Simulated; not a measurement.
Run report: Li2Sn, single-point calculation

System: Li2Sn (3 atoms in the cell).
Method: DFT, PBE, plane waves, PAW, no spin polarisation.

The structure derives from a Materials Project entry.

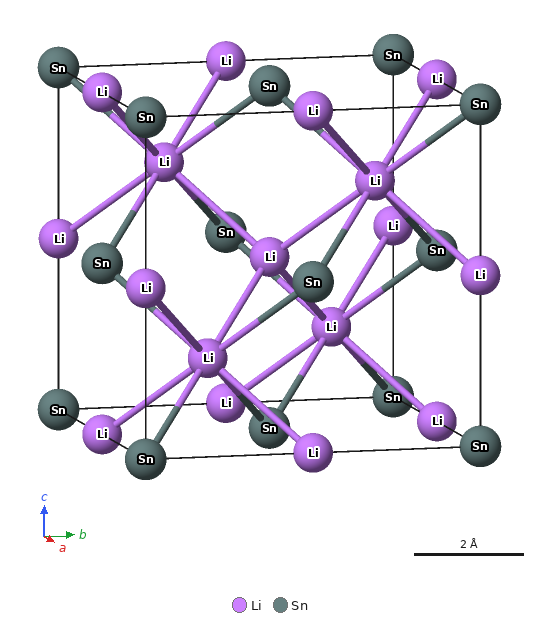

*The structure (ball-and-stick view of the cell 4 times as large as that of the calculation, set on its symmetry axes, seen slightly off an axis).*

Near neighbours in the crystal (not all of them lie inside the picture): Li has 4 Li at 2.75 Å and 4 Sn at 2.75 Å; Li has 4 Li at 2.75 Å; Sn has 4 Li at 2.75 Å.

### Input
```yaml
crystal:
  lattice:
    - [0.0, 3.1778860204, 3.1778860204]
    - [3.1778860204, 0.0, 3.1778860204]
    - [3.1778860204, 3.1778860204, 0.0]
  atoms:
    - { symbol: Li, position: [0.25, 0.25, 0.25] }
    - { symbol: Li, position: [0.5, 0.5, 0.5] }
    - { symbol: Sn, position: [0.0, 0.0, 0.0] }
basis:
  ecutwfc: 420
kpoints:
  mp_grid: { grid: [10, 10, 10] }
hamiltonian:
  xc: pbe
scf:
  occupations: { method: gaussian, width: 0.001 }
output:
  forces: true
  eigenvalues: true
  stress: true
```

Command:
```bash
dft run input.yaml --threads 2 --pin off --max-ram 5120MiB --backend cpu --events-out ev --progress --plain --runs-dir out
```

### The program's output
```
Engine: dft, x86_64-unknown-linux-gnu
Pseudopotentials: kind: paw
Pseudopotential: Li, paw, valence charge 3, recommended cutoff 420 eV (normal), Li.paw
Pseudopotential: Sn, paw, valence charge 14, recommended cutoff 420 eV (normal), Sn.paw
Functional definition: PBE
  parameter kappa = 0.804
  parameter beta = 0.06672455060314922
  exchange = pbe_x(kappa = kappa, mu = beta*pi^2/3)
  correlation = pbe_c(beta = beta)
Crystal: 3 atoms, lattice volume = 64.187 Å³
Basis set: ecut = 420 eV, 1243 PW (Γ), exchange–correlation on 64×64×64 points (8 copies of the dense FFT grid, shifted against one another)
Bands: 14, of which v1, the nominal top of the filled ones, is band 10 counted from 1 (9 counted from 0)
Symmetry: 24 space group operations
Space group: F-43m (ITA 216), of the structure as read, at distance tolerance 4.0e-5 Å
k-points: 47 of 1000 (time reversal used)
Non-local potential: Li, projectors of the file, l = 0: 3, l = 1: 2, l = 2: 1
Non-local potential: Sn, projectors of the file, l = 0: 2, l = 1: 2, l = 2: 2, l = 3: 2
PAW form: soft (Blöchl's): semilocal exchange-correlation on the pseudo side does not see the compensation charge
PAW one-centre angular grid: Li, 110 points (default); XC on 64 Gauss nodes
PAW one-centre angular grid: Sn, 590 points (default); XC on 64 Gauss nodes
Initial density: superposition of atomic densities (neutral atoms: chi_scale 0, normalization atom), corrected by the library's trained network
Initial wavefunctions: pseudopotential atomic-orbital guess
Functional: x = pbe(κ = 0.804, μ = 0.2195149727645171), c = pbe(β = 0.06672455060314922)
SCF iter   1: F=—  HF=-6433.833050 eV  |F-HF|=—  |Δ(HF+E_count)|=         —  Δρ=1.24e-3  dr2=1.58e-3  ethr=1.77e-3  ⟨swp⟩=6.1  Hψ=3632  notcnv=0
preconditioner: auto → none  [insulator: Δε(μ)=0.091 eV  Ē_g=6.878 eV  σ=0.001 eV  W_gap=0.58  n_scr=14 (ndim 8)  ℏωp=11.4 eV  f_vac=0.000  D(μ)=13.24/eV (n_scr^D=258)  ε∞_Penn≈3.7]
SCF iter   2: F=—  HF=-6433.832022 eV  |F-HF|=—  |Δ(HF+E_count)|=   1.03e-3  Δρ=5.80e-4  dr2=4.65e-4  ethr=7.91e-6  ⟨swp⟩=2.3  Hψ=1591  notcnv=0  defer=24
SCF iter   3: F=—  HF=-6433.831936 eV  |F-HF|=—  |Δ(HF+E_count)|=   8.65e-5  Δρ=2.97e-4  dr2=4.48e-5  ethr=2.32e-6  ⟨swp⟩=3.0  Hψ=1288  notcnv=0  defer=24
SCF iter   4: F=—  HF=-6433.831949 eV  |F-HF|=—  |Δ(HF+E_count)|=   1.30e-5  Δρ=7.12e-5  dr2=6.97e-6  ethr=2.24e-7  ⟨swp⟩=2.0  Hψ=929  notcnv=0  defer=24
SCF iter   5: F=—  HF=-6433.831946 eV  |F-HF|=—  |Δ(HF+E_count)|=   2.18e-6  Δρ=1.21e-5  dr2=1.51e-7  ethr=3.48e-8  ⟨swp⟩=2.3  Hψ=1105  notcnv=0  defer=24
SCF iter   6: F=-6433.831946 eV  HF=-6433.831946 eV  |F-HF|=2.22e-9  |Δ(HF+E_count)|=   4.49e-8  Δρ=1.44e-6  dr2=1.09e-9  ethr=5.00e-10  ⟨swp⟩=6.8  Hψ=2780  notcnv=0
SCF 1 converged in 6 iterations: F = -6433.831946 eV  dr2 = 1.09e-9
  greatest PAW one-centre occupation: 1.000 electrons in one spin orbital (limit 2), on the Li atom at site 0 (counted from 0), in its partial waves of l = 0
```

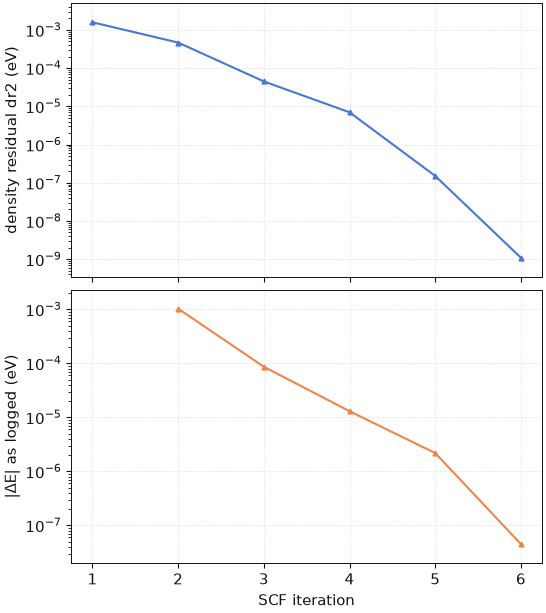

*Convergence of the self-consistent field: density residual dr2 and size of the energy change against the SCF iteration.*

The residual falls at every step.

```
SCF converged after 6 iterations
Free energy (F): -6433.831946 eV
Harris-Foulkes:  -6433.831946 eV  (|F-HF|=2.22e-9)
Internal energy: -6433.831940 eV  (E = F + TS)
E sigma→0 (E₀):  -6433.831943 eV
Entropy (-TS):   -0.000007 eV (-0.002 meV/atom)
Fermi energy:    4.590975 eV
--- Per-component energies (eV) ---
  E_band       = -317.079566
  E_kinetic    = 229.821083
  E_local      = -1406.414972  (includes V_loc(G=0)·N_el)
  E_nonlocal   = -98.750841
  E_hartree    = 730.732717
  E_xc         = -402.974496
  E_vxc        = -122.354764  (∫ρ·V_xc dr)
  E_paw        = -4178.432172  (= ΣΔE_a)
  E_vpaw       = -380.845267  (= ΣTr[D̂ρ^β])
  E_aug_tail   = 0.000018  (compensation charges beyond the density's cutoff)
  E_ewald      = -1307.813277
  E_smearing   = -0.000007  (= −TS)
  E_closure    = -0.000000  (closes the sum)
  Σ components = -6433.831946   (vs F -6433.831946, Δ=0.00e0)
--- Forces (eV/Å), atoms counted from 1 ---
  atom   1  Li    -0.00000000     0.00000000    -0.00000000
  atom   2  Li     0.00000000    -0.00000000     0.00000000
  atom   3  Sn    -0.00000000     0.00000000     0.00000000
  max |Σ_I F_I| component: 1.68e-16 eV/Å
--- Stress (GPa, compression-positive) ---
       -0.022847       0.000000       0.000000
       -0.000000      -0.022847      -0.000000
        0.000000      -0.000000      -0.022847
  P = ⅓ Tr σ = -0.0228 GPa (-0.228 kbar)
--- Band table (eV; the first three rows and the last of 47) ---
  k-point 0: bands = ["-41.5270", "-41.0694", "-16.1756", "-16.1756", "-16.1756", "-16.1676", "-16.1676", "-3.0398", "6.4924", "6.4924", "6.4924", "9.2146", "9.2146", "9.2146"]
  k-point 1: bands = ["-41.5270", "-41.0694", "-16.1753", "-16.1751", "-16.1751", "-16.1676", "-16.1676", "-2.9658", "5.6901", "6.3868", "6.3868", "9.2069", "9.3460", "9.3460"]
  k-point 2: bands = ["-41.5268", "-41.0696", "-16.1742", "-16.1741", "-16.1741", "-16.1673", "-16.1673", "-2.7533", "4.3633", "6.1688", "6.1688", "9.0455", "9.3575", "9.3575"]
  k-point 46: bands = ["-41.5261", "-41.0701", "-16.1727", "-16.1700", "-16.1690", "-16.1652", "-16.1648", "-1.4848", "2.7483", "3.2736", "3.6612", "8.6883", "10.2992", "10.5264"]
```

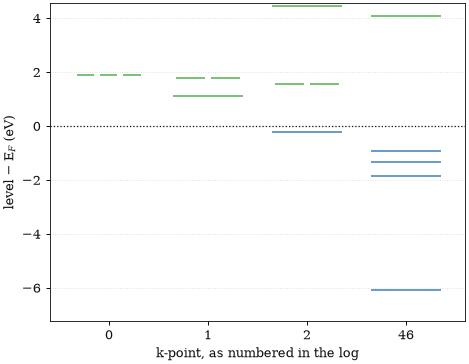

*Kohn–Sham levels near the Fermi level (dotted) at the few k-points that the log prints; levels within 0.02 eV of each other stand side by side.*

The system is metallic on the full mesh.

### Summary

```json
{"quantity": "outcome", "value": "converged"}
{"quantity": "space group (tolerance 0.01 Å)", "value": "F-43m (216)"}
{"quantity": "electrons treated", "value": "20"}
{"quantity": "free energy", "value": "−6433.8319 eV"}
{"quantity": "Fermi energy", "value": "4.591 eV"}
{"quantity": "gap on the k-point mesh", "value": "none (metallic)"}
{"quantity": "pressure", "value": "−0.02 GPa"}
{"quantity": "largest force (length of the vector)", "value": "under 0.001 eV/Å"}
{"quantity": "hardware", "value": "2 threads of Intel Xeon (Sapphire Rapids), 16 GiB of memory available, shared host"}
{"quantity": "wall time", "value": "1.5 s (CPU time 2.8 s)"}
{"quantity": "peak memory", "value": "0.43 GiB"}
```

Settings chosen away from the usual ones: scf.occupations.width set to 0.001 (from 0.1).
